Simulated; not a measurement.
**SiGeHF (singlet): r2SCANh, wB97M-V, B2PLYP over a scan of the distance Ge2–Si3, cc-pVDZ**

How well do these functionals follow the top wave-function level for SiGeHF (singlet) over a scan of the distance Ge2–Si3?

Method: cc-pVDZ, all electrons in the functionals, frozen cores in the correlation of double hybrids and RPA; program: unnamed code, Gaussian basis.

To be run: r2SCANh, wB97M-V, B2PLYP, at 1.848 Å; 2.082 Å; 2.275 Å; 2.516 Å; 2.720 Å; 3.157 Å; 3.608 Å; 4.221 Å; 5.077 Å; 6.237 Å; 7.868 Å (not every functional at every point).

50 further runs of the same task are left out: 2 for a mislabelled method, 1 for a known fault of the program, 44 that didn't finish, 3 set aside as unsound or not needed.

**1. The geometry**

The geometry derives from a PBE0/def2-TZVP stationary point (not a proven minimum). One bond is set to the value named and the two fragments are kept rigid. No spin-orbit coupling is included. The filled d shell of Ge may be among the frozen orbitals whatever the setting's name suggests; the logs give the count.

4 atoms, charge 0, spin multiplicity 1.

Atoms are counted from 1 here; the program's logs count them from 0.

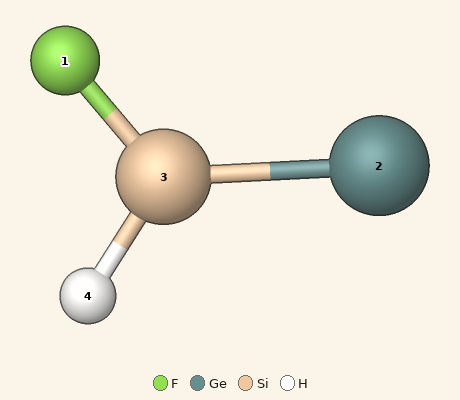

The structure; fluorine green, germanium teal, silicon light orange, hydrogen white; atoms are numbered from 1 in the order of the file.

No dispersion term is added; wB97M-V holds VV10 nonlocal correlation.

The geometry shown and the zero of energy belong to the point 2.275 Å. The yardstick, UCCSD(T), and other wave-function levels (R restricted, U unrestricted, valence and pair active spaces) come from earlier runs.

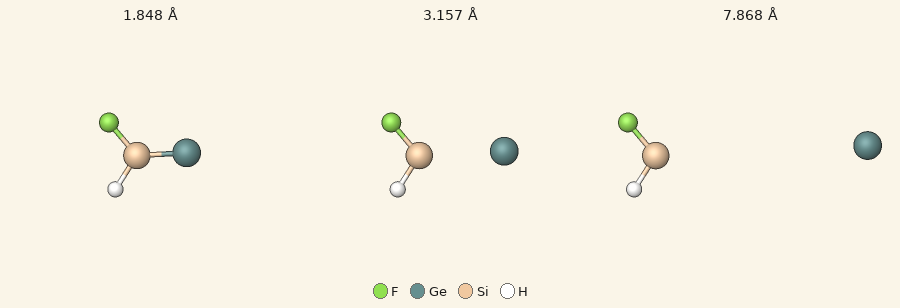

Three points of the scan; sticks are drawn by distance.

**2. r2SCANh, 1.848 Å**

in.yaml

```yaml
crystal:
  periodic: [false, false, false]
  atoms:
    - {symbol: F, position_ang: [0.000000, -0.628258, -2.115931]}
    - {symbol: Ge, position_ang: [0.000000, -0.015200, 0.915706]}
    - {symbol: Si, position_ang: [0.000000, 0.400468, -0.884940]}
    - {symbol: H, position_ang: [0.000000, 1.778571, -1.452071]}
basis:
  gaussian: {orbitals: cc-pVDZ}
magnetization: {spin_polarized: true, initial_magnetization: 0}
hamiltonian: {xc: {name: r2SCANh}}
```

The run is started by

```
dft run in.yaml --threads 1 --pin off --events-out ev --progress --plain --max-ram 2393MiB
```

Log (excerpt; [...] marks lines left out):

```text
Functional definition: r2SCANh
  name "r2SCANh"
  cite "Bursch, Neugebauer, Ehlert & Grimme, J. Chem. Phys. 156, 134105 (2022) doi:10.1063/5.0086040"
  cite "Furness, Kaplan, Ning, Perdew & Sun, J. Phys. Chem. Lett. 11, 8208 (2020) doi:10.1021/acs.jpclett.0c02405"
  cite "Furness, Kaplan, Ning, Perdew & Sun, J. Phys. Chem. Lett. 11, 9248 (2020) doi:10.1021/acs.jpclett.0c03077"
  parent r2scan
[...]
685 factors; integrals over basis functions are off by at most 1.1e-3 eV
[...]
mean field -67122.37270981 eV, -2466.7016999071 hartree, gradient 2.7e-6 eV, S^2 0.584540; 11 other end points of the search recorded, 0 dependent functions left out
reference -67122.37271867 eV, -2466.7017002326 hartree; 28, 28 occupied and 36, 36 virtual orbitals, 685 factors
Total energy: -67122.37271867 eV, -2466.7017002326 hartree
```

Wall time 40 s (1 thread of Arm Neoverse V1, shared host).

From the report: ⟨S²⟩ of the determinant 0.585 (pure singlet: 0.00). The determinant is far from a pure spin state, so its energy mixes those of several spin states (harmless only where they are near-degenerate, as at dissociation).

**3. r2SCANh, 2.082 Å**

in.yaml

```yaml
crystal:
  periodic: [false, false, false]
  atoms:
    - {symbol: F, position_ang: [0.000000, -0.596590, -2.253112]}
    - {symbol: Ge, position_ang: [0.000000, -0.036166, 1.006528]}
    - {symbol: Si, position_ang: [0.000000, 0.432136, -1.022121]}
    - {symbol: H, position_ang: [0.000000, 1.810239, -1.589252]}
basis:
  gaussian: {orbitals: cc-pVDZ}
magnetization: {spin_polarized: true, initial_magnetization: 0}
hamiltonian: {xc: {name: r2SCANh}}
```

Launched as before.

Log (excerpt; [...] marks lines left out):

```text
Functional definition: r2SCANh
  name "r2SCANh"
  cite "Bursch, Neugebauer, Ehlert & Grimme, J. Chem. Phys. 156, 134105 (2022) doi:10.1063/5.0086040"
  cite "Furness, Kaplan, Ning, Perdew & Sun, J. Phys. Chem. Lett. 11, 8208 (2020) doi:10.1021/acs.jpclett.0c02405"
  cite "Furness, Kaplan, Ning, Perdew & Sun, J. Phys. Chem. Lett. 11, 9248 (2020) doi:10.1021/acs.jpclett.0c03077"
  parent r2scan
[...]
685 factors; integrals over basis functions are off by at most 1.1e-3 eV
[...]
mean field -67124.38615462 eV, -2466.7756926393 hartree, gradient 1.6e-5 eV, S^2 0.683332; 10 other end points of the search recorded, 0 dependent functions left out
reference -67124.38616375 eV, -2466.7756929748 hartree; 28, 28 occupied and 36, 36 virtual orbitals, 685 factors
Total energy: -67124.38616375 eV, -2466.7756929748 hartree
```

Run time: 41 s. Hardware: 1 thread of Arm Neoverse V1, shared host.

From the report: ⟨S²⟩ of the determinant 0.683 (pure singlet: 0.00). The determinant is far from a pure spin state, so its energy mixes those of several spin states (harmless only where they are near-degenerate, as at dissociation).

**4. r2SCANh, 2.275 Å**

in.yaml

```yaml
crystal:
  periodic: [false, false, false]
  atoms:
    - {symbol: F, position_ang: [0.000000, -0.570508, -2.366098]}
    - {symbol: Ge, position_ang: [0.000000, -0.053434, 1.081331]}
    - {symbol: Si, position_ang: [0.000000, 0.458218, -1.135107]}
    - {symbol: H, position_ang: [0.000000, 1.836321, -1.702238]}
basis:
  gaussian: {orbitals: cc-pVDZ}
magnetization: {spin_polarized: true, initial_magnetization: 0}
hamiltonian: {xc: {name: r2SCANh}}
```

The command is unchanged.

Log (excerpt; [...] marks lines left out):

```text
Functional definition: r2SCANh
  name "r2SCANh"
  cite "Bursch, Neugebauer, Ehlert & Grimme, J. Chem. Phys. 156, 134105 (2022) doi:10.1063/5.0086040"
  cite "Furness, Kaplan, Ning, Perdew & Sun, J. Phys. Chem. Lett. 11, 8208 (2020) doi:10.1021/acs.jpclett.0c02405"
  cite "Furness, Kaplan, Ning, Perdew & Sun, J. Phys. Chem. Lett. 11, 9248 (2020) doi:10.1021/acs.jpclett.0c03077"
  parent r2scan
[...]
685 factors; integrals over basis functions are off by at most 1.1e-3 eV
[...]
mean field -67124.77663504 eV, -2466.7900425301 hartree, gradient 5.5e-6 eV, S^2 0.750637; 10 other end points of the search recorded, 0 dependent functions left out
reference -67124.77664437 eV, -2466.7900428729 hartree; 28, 28 occupied and 36, 36 virtual orbitals, 685 factors
Total energy: -67124.77664437 eV, -2466.7900428729 hartree
```

Run time: 48 s. Hardware: 1 thread of Arm Neoverse V1, shared host.

From the report: ⟨S²⟩ of the determinant 0.751 (pure singlet: 0.00). The determinant is far from a pure spin state, so its energy mixes those of several spin states (harmless only where they are near-degenerate, as at dissociation).

**5. r2SCANh, 2.516 Å**

in.yaml

```yaml
crystal:
  periodic: [false, false, false]
  atoms:
    - {symbol: F, position_ang: [0.000000, -0.537856, -2.507543]}
    - {symbol: Ge, position_ang: [0.000000, -0.075051, 1.174976]}
    - {symbol: Si, position_ang: [0.000000, 0.490870, -1.276552]}
    - {symbol: H, position_ang: [0.000000, 1.868973, -1.843683]}
basis:
  gaussian: {orbitals: cc-pVDZ}
magnetization: {spin_polarized: true, initial_magnetization: 0}
hamiltonian: {xc: {name: r2SCANh}}
```

Same command.

Log (excerpt; [...] marks lines left out):

```text
Functional definition: r2SCANh
  name "r2SCANh"
  cite "Bursch, Neugebauer, Ehlert & Grimme, J. Chem. Phys. 156, 134105 (2022) doi:10.1063/5.0086040"
  cite "Furness, Kaplan, Ning, Perdew & Sun, J. Phys. Chem. Lett. 11, 8208 (2020) doi:10.1021/acs.jpclett.0c02405"
  cite "Furness, Kaplan, Ning, Perdew & Sun, J. Phys. Chem. Lett. 11, 9248 (2020) doi:10.1021/acs.jpclett.0c03077"
  parent r2scan
[...]
685 factors; integrals over basis functions are off by at most 1.2e-3 eV
[...]
mean field -67124.56567428 eV, -2466.7822898649 hartree, gradient 4.7e-6 eV, S^2 0.824014; 13 other end points of the search recorded, 0 dependent functions left out
reference -67124.56568385 eV, -2466.7822902165 hartree; 28, 28 occupied and 36, 36 virtual orbitals, 685 factors
Total energy: -67124.56568385 eV, -2466.7822902165 hartree
```

It took 75 s on 1 thread of Arm Neoverse V1, shared host.

From the report: ⟨S²⟩ of the determinant 0.824 (pure singlet: 0.00). The determinant is far from a pure spin state, so its energy mixes those of several spin states (harmless only where they are near-degenerate, as at dissociation).

From 2.275 Å: +4.9 kcal/mol.

**6. r2SCANh, 2.720 Å**

in.yaml

```yaml
crystal:
  periodic: [false, false, false]
  atoms:
    - {symbol: F, position_ang: [0.000000, -0.510249, -2.627137]}
    - {symbol: Ge, position_ang: [0.000000, -0.093329, 1.254154]}
    - {symbol: Si, position_ang: [0.000000, 0.518477, -1.396146]}
    - {symbol: H, position_ang: [0.000000, 1.896580, -1.963277]}
basis:
  gaussian: {orbitals: cc-pVDZ}
magnetization: {spin_polarized: true, initial_magnetization: 0}
hamiltonian: {xc: {name: r2SCANh}}
```

Launched as before.

Log (excerpt; [...] marks lines left out):

```text
Functional definition: r2SCANh
  name "r2SCANh"
  cite "Bursch, Neugebauer, Ehlert & Grimme, J. Chem. Phys. 156, 134105 (2022) doi:10.1063/5.0086040"
  cite "Furness, Kaplan, Ning, Perdew & Sun, J. Phys. Chem. Lett. 11, 8208 (2020) doi:10.1021/acs.jpclett.0c02405"
  cite "Furness, Kaplan, Ning, Perdew & Sun, J. Phys. Chem. Lett. 11, 9248 (2020) doi:10.1021/acs.jpclett.0c03077"
  parent r2scan
[...]
685 factors; integrals over basis functions are off by at most 1.2e-3 eV
[...]
mean field -67124.18202487 eV, -2466.7681910091 hartree, gradient 5.3e-6 eV, S^2 1.016573; 8 other end points of the search recorded, 0 dependent functions left out
reference -67124.18203478 eV, -2466.7681913734 hartree; 28, 28 occupied and 36, 36 virtual orbitals, 685 factors
Total energy: -67124.18203478 eV, -2466.7681913734 hartree
```

It took 53 s on 1 thread of Arm Neoverse V1, shared host.

From the report: ⟨S²⟩ of the determinant 1.017 (pure singlet: 0.00). The determinant is far from a pure spin state, so its energy mixes those of several spin states (harmless only where they are near-degenerate, as at dissociation).

From 2.275 Å: +13.7 kcal/mol.

**7. r2SCANh, 3.157 Å**

in.yaml

```yaml
crystal:
  periodic: [false, false, false]
  atoms:
    - {symbol: F, position_ang: [0.000000, -0.451109, -2.883327]}
    - {symbol: Ge, position_ang: [0.000000, -0.132483, 1.423766]}
    - {symbol: Si, position_ang: [0.000000, 0.577617, -1.652336]}
    - {symbol: H, position_ang: [0.000000, 1.955720, -2.219467]}
basis:
  gaussian: {orbitals: cc-pVDZ}
magnetization: {spin_polarized: true, initial_magnetization: 0}
hamiltonian: {xc: {name: r2SCANh}}
```

The command is unchanged.

Log (excerpt; [...] marks lines left out):

```text
Functional definition: r2SCANh
  name "r2SCANh"
  cite "Bursch, Neugebauer, Ehlert & Grimme, J. Chem. Phys. 156, 134105 (2022) doi:10.1063/5.0086040"
  cite "Furness, Kaplan, Ning, Perdew & Sun, J. Phys. Chem. Lett. 11, 8208 (2020) doi:10.1021/acs.jpclett.0c02405"
  cite "Furness, Kaplan, Ning, Perdew & Sun, J. Phys. Chem. Lett. 11, 9248 (2020) doi:10.1021/acs.jpclett.0c03077"
  parent r2scan
[...]
685 factors; integrals over basis functions are off by at most 1.2e-3 eV
[...]
mean field -67123.29197707 eV, -2466.7354823560 hartree, gradient 3.5e-6 eV, S^2 1.016055; 15 other end points of the search recorded, 0 dependent functions left out
reference -67123.29198726 eV, -2466.7354827305 hartree; 28, 28 occupied and 36, 36 virtual orbitals, 685 factors
Total energy: -67123.29198726 eV, -2466.7354827305 hartree
```

Wall time 61 s (1 thread of Arm Neoverse V1, shared host).

From the report: ⟨S²⟩ of the determinant 1.016 (pure singlet: 0.00). The determinant is far from a pure spin state, so its energy mixes those of several spin states (harmless only where they are near-degenerate, as at dissociation).

From 2.275 Å: +34.2 kcal/mol.

**8. r2SCANh, 3.608 Å**

in.yaml

```yaml
crystal:
  periodic: [false, false, false]
  atoms:
    - {symbol: F, position_ang: [0.000000, -0.390074, -3.147724]}
    - {symbol: Ge, position_ang: [0.000000, -0.172892, 1.598812]}
    - {symbol: Si, position_ang: [0.000000, 0.638652, -1.916733]}
    - {symbol: H, position_ang: [0.000000, 2.016755, -2.483864]}
basis:
  gaussian: {orbitals: cc-pVDZ}
magnetization: {spin_polarized: true, initial_magnetization: 0}
hamiltonian: {xc: {name: r2SCANh}}
```

Launched as before.

Log (excerpt; [...] marks lines left out):

```text
Functional definition: r2SCANh
  name "r2SCANh"
  cite "Bursch, Neugebauer, Ehlert & Grimme, J. Chem. Phys. 156, 134105 (2022) doi:10.1063/5.0086040"
  cite "Furness, Kaplan, Ning, Perdew & Sun, J. Phys. Chem. Lett. 11, 8208 (2020) doi:10.1021/acs.jpclett.0c02405"
  cite "Furness, Kaplan, Ning, Perdew & Sun, J. Phys. Chem. Lett. 11, 9248 (2020) doi:10.1021/acs.jpclett.0c03077"
  parent r2scan
[...]
686 factors; integrals over basis functions are off by at most 1.1e-3 eV
[...]
mean field -67122.65568519 eV, -2466.7120990605 hartree, gradient 2.7e-6 eV, S^2 1.011683; 17 other end points of the search recorded, 0 dependent functions left out
reference -67122.65569559 eV, -2466.7120994427 hartree; 28, 28 occupied and 36, 36 virtual orbitals, 686 factors
Total energy: -67122.65569559 eV, -2466.7120994427 hartree
```

It took 81 s on 1 thread of Arm Neoverse V1, shared host.

From the report: ⟨S²⟩ of the determinant 1.012 (pure singlet: 0.00). The determinant is far from a pure spin state, so its energy mixes those of several spin states (harmless only where they are near-degenerate, as at dissociation).

From 2.275 Å: +48.9 kcal/mol.

**9. wB97M-V, 1.848 Å**

in.yaml

```yaml
crystal:
  periodic: [false, false, false]
  atoms:
    - {symbol: F, position_ang: [0.000000, -0.628258, -2.115931]}
    - {symbol: Ge, position_ang: [0.000000, -0.015200, 0.915706]}
    - {symbol: Si, position_ang: [0.000000, 0.400468, -0.884940]}
    - {symbol: H, position_ang: [0.000000, 1.778571, -1.452071]}
basis:
  gaussian: {orbitals: cc-pVDZ}
magnetization: {spin_polarized: true, initial_magnetization: 0}
hamiltonian: {xc: {name: wB97M-V}}
output: {forces: true, orbitals: {seedname: orbitals}}
```

Same command.

Log (excerpt; [...] marks lines left out):

```text
Functional definition: wB97M-V
  name "wB97M-V"
  cite "Mardirossian & Head-Gordon, J. Chem. Phys. 144, 214110 (2016) doi:10.1063/1.4952647"
  cite "Becke, J. Chem. Phys. 107, 8554 (1997) doi:10.1063/1.475007"
  cite "Vydrov & Van Voorhis, J. Chem. Phys. 133, 244103 (2010) doi:10.1063/1.3521275"
  # Of w^i u^j: cxij and so on, Table III.
[...]
  gx(w, u) = 1 - cx + cx01*u + cx10*w
[...]
Total energy: -67120.74639671 eV, -2466.6419340031 hartree
Atom 0 at     0.000000    -0.628258    -2.115931 Å, force     0.000000    -1.184036    -1.563994 eV/Å
Atom 1 at     0.000000    -0.015200     0.915706 Å, force    -0.000000    -2.938983    13.733464 eV/Å
Atom 2 at     0.000000     0.400468    -0.884940 Å, force     0.000000     3.967392   -12.297798 eV/Å
Atom 3 at     0.000000     1.778571    -1.452071 Å, force    -0.000000     0.155627     0.128328 eV/Å
Dipole moment:    -0.000000     0.153057    -0.045054 e Å
```

It took 69 s on 1 thread of Arm Neoverse V1, shared host; peak memory 0.32 GiB.

From the report: ⟨S²⟩ of the determinant 0.075 (pure singlet: 0.00).

**10. wB97M-V, 2.082 Å**

in.yaml

```yaml
crystal:
  periodic: [false, false, false]
  atoms:
    - {symbol: F, position_ang: [0.000000, -0.596590, -2.253112]}
    - {symbol: Ge, position_ang: [0.000000, -0.036166, 1.006528]}
    - {symbol: Si, position_ang: [0.000000, 0.432136, -1.022121]}
    - {symbol: H, position_ang: [0.000000, 1.810239, -1.589252]}
basis:
  gaussian: {orbitals: cc-pVDZ}
magnetization: {spin_polarized: true, initial_magnetization: 0}
hamiltonian: {xc: {name: wB97M-V}}
output: {orbitals: {seedname: orbitals}}
```

Same command.

Log (excerpt; [...] marks lines left out):

```text
Functional definition: wB97M-V
  name "wB97M-V"
  cite "Mardirossian & Head-Gordon, J. Chem. Phys. 144, 214110 (2016) doi:10.1063/1.4952647"
  cite "Becke, J. Chem. Phys. 107, 8554 (1997) doi:10.1063/1.475007"
  cite "Vydrov & Van Voorhis, J. Chem. Phys. 133, 244103 (2010) doi:10.1063/1.3521275"
  # Of w^i u^j: cxij and so on, Table III.
[...]
  gx(w, u) = 1 - cx + cx01*u + cx10*w
[...]
685 factors; integrals over basis functions are off by at most 1.1e-3 eV
186 factors; integrals over basis functions are off by at most 4.9e-6 eV
[...]
mean field -67122.68323497 eV, -2466.7131114965 hartree, gradient 1.6e-5 eV, S^2 0.326735; 7 other end points of the search recorded, 0 dependent functions left out
reference -67122.68326783 eV, -2466.7131127039 hartree; 28, 28 occupied and 36, 36 virtual orbitals, 685 factors
Total energy: -67122.68326783 eV, -2466.7131127039 hartree
```

It took 45 s on 1 thread of Arm Neoverse V1, shared host.

From the report: ⟨S²⟩ of the determinant 0.327 (pure singlet: 0.00).

**11. wB97M-V, 2.275 Å**

in.yaml

```yaml
crystal:
  periodic: [false, false, false]
  atoms:
    - {symbol: F, position_ang: [0.000000, -0.570508, -2.366098]}
    - {symbol: Ge, position_ang: [0.000000, -0.053434, 1.081331]}
    - {symbol: Si, position_ang: [0.000000, 0.458218, -1.135107]}
    - {symbol: H, position_ang: [0.000000, 1.836321, -1.702238]}
basis:
  gaussian: {orbitals: cc-pVDZ}
magnetization: {spin_polarized: true, initial_magnetization: 0}
hamiltonian: {xc: {name: wB97M-V}}
output: {orbitals: {seedname: orbitals}}
```

Launched as before.

Log (excerpt; [...] marks lines left out):

```text
Functional definition: wB97M-V
  name "wB97M-V"
  cite "Mardirossian & Head-Gordon, J. Chem. Phys. 144, 214110 (2016) doi:10.1063/1.4952647"
  cite "Becke, J. Chem. Phys. 107, 8554 (1997) doi:10.1063/1.475007"
  cite "Vydrov & Van Voorhis, J. Chem. Phys. 133, 244103 (2010) doi:10.1063/1.3521275"
  # Of w^i u^j: cxij and so on, Table III.
[...]
  gx(w, u) = 1 - cx + cx01*u + cx10*w
[...]
685 factors; integrals over basis functions are off by at most 1.1e-3 eV
186 factors; integrals over basis functions are off by at most 5.4e-6 eV
[...]
mean field -67123.01403409 eV, -2466.7252681400 hartree, gradient 6.0e-6 eV, S^2 0.521742; 7 other end points of the search recorded, 0 dependent functions left out
reference -67123.01406731 eV, -2466.7252693604 hartree; 28, 28 occupied and 36, 36 virtual orbitals, 685 factors
Total energy: -67123.01406731 eV, -2466.7252693604 hartree
```

Wall time 49 s (1 thread of Arm Neoverse V1, shared host).

From the report: ⟨S²⟩ of the determinant 0.522 (pure singlet: 0.00). The determinant is far from a pure spin state, so its energy mixes those of several spin states (harmless only where they are near-degenerate, as at dissociation).

**12. wB97M-V, 2.516 Å**

in.yaml

```yaml
crystal:
  periodic: [false, false, false]
  atoms:
    - {symbol: F, position_ang: [0.000000, -0.537856, -2.507543]}
    - {symbol: Ge, position_ang: [0.000000, -0.075051, 1.174976]}
    - {symbol: Si, position_ang: [0.000000, 0.490870, -1.276552]}
    - {symbol: H, position_ang: [0.000000, 1.868973, -1.843683]}
basis:
  gaussian: {orbitals: cc-pVDZ}
magnetization: {spin_polarized: true, initial_magnetization: 0}
hamiltonian: {xc: {name: wB97M-V}}
output: {forces: true, orbitals: {seedname: orbitals}}
```

The command is unchanged.

Log:

```text
Functional definition: wB97M-V
  name "wB97M-V"
  cite "Mardirossian & Head-Gordon, J. Chem. Phys. 144, 214110 (2016) doi:10.1063/1.4952647"
  cite "Becke, J. Chem. Phys. 107, 8554 (1997) doi:10.1063/1.475007"
  cite "Vydrov & Van Voorhis, J. Chem. Phys. 133, 244103 (2010) doi:10.1063/1.3521275"
  # Of w^i u^j: cxij and so on, Table III.
  parameter omega = 0.3/bohr
  parameter cx = 0.15
  parameter cx01 = 1.007
  parameter cx10 = 0.259
  parameter css00 = 0.443
  parameter css04 = -1.437
  parameter css10 = -4.535
  parameter css20 = -3.390
  parameter css43 = 4.278
  parameter cos00 = 1.000
  parameter cos10 = 1.358
  parameter cos20 = 2.924
  parameter cos21 = -8.812
  parameter cos60 = -1.390
  parameter cos61 = 9.142
  parameter b = 6.0
  parameter c = 0.01
  gx(w, u) = 1 - cx + cx01*u + cx10*w
  gss(w, u) = css00 + css04*u^4 + css10*w + css20*w^2 + css43*w^4*u^3
  gos(w, u) = cos00 + cos10*w + (cos20 + cos21*u)*w^2 + (cos60 + cos61*u)*w^6
  exchange = spin_sum(e_x_unif_sr(omega)*gx(b97_w, b97_u_x)) + cx*exact_x_sr(omega) + exact_x_lr(omega)
  correlation = spin_sum(e_c_pw_mod_same_spin*gss(b97_w, b97_u_same))
      + integral(e_c_pw_mod_opposite_spin*gos(b97_w_opposite, b97_u_opposite)) + vv10(b, c)
685 factors; integrals over basis functions are off by at most 1.2e-3 eV
187 factors; integrals over basis functions are off by at most 6.3e-6 eV
mean field evaluation 1: about -67120.8188 eV, gradient 2.0e1 eV
mean field evaluation 2: about -67120.4416 eV, gradient 2.6e1 eV
mean field evaluation 4: about -67122.5850 eV, gradient 6.7e-1 eV
mean field evaluation 8: about -67122.6222 eV, gradient 5.5e-2 eV
mean field evaluation 16: about -67122.6224 eV, gradient 5.8e-5 eV
mean field evaluation 32: about -67122.7522 eV, gradient 4.4e-6 eV
mean field evaluation 64: about -67122.6224 eV, gradient 1.1e-4 eV
mean field -67122.75220173 eV, -2466.7156459781 hartree, gradient 1.2e-7 eV, S^2 0.731839; 8 other end points of the search recorded, 0 dependent functions left out
the calculation of the forces begins
reference -67122.75223547 eV, -2466.7156472180 hartree; 28, 28 occupied and 36, 36 virtual orbitals, 685 factors
Total energy: -67122.75223547 eV, -2466.7156472180 hartree
Atom 0 at     0.000000    -0.537856    -2.507543 Å, force    -0.000000    -0.903484    -1.349561 eV/Å
Atom 1 at     0.000000    -0.075051     1.174976 Å, force    -0.000000     0.375569    -1.790198 eV/Å
Atom 2 at     0.000000     0.490870    -1.276552 Å, force     0.000000     0.421363     3.451034 eV/Å
Atom 3 at     0.000000     1.868973    -1.843683 Å, force    -0.000000     0.106552    -0.311275 eV/Å
Dipole moment:     0.000000     0.190587     0.014885 e Å
```

Run time: 78 s. Hardware: 1 thread of Arm Neoverse V1, shared host; peak memory 0.32 GiB.

From the report: ⟨S²⟩ of the determinant 0.732 (pure singlet: 0.00). The determinant is far from a pure spin state, so its energy mixes those of several spin states (harmless only where they are near-degenerate, as at dissociation).

From 2.275 Å: +6.0 kcal/mol.

[end of part 1 of 3]
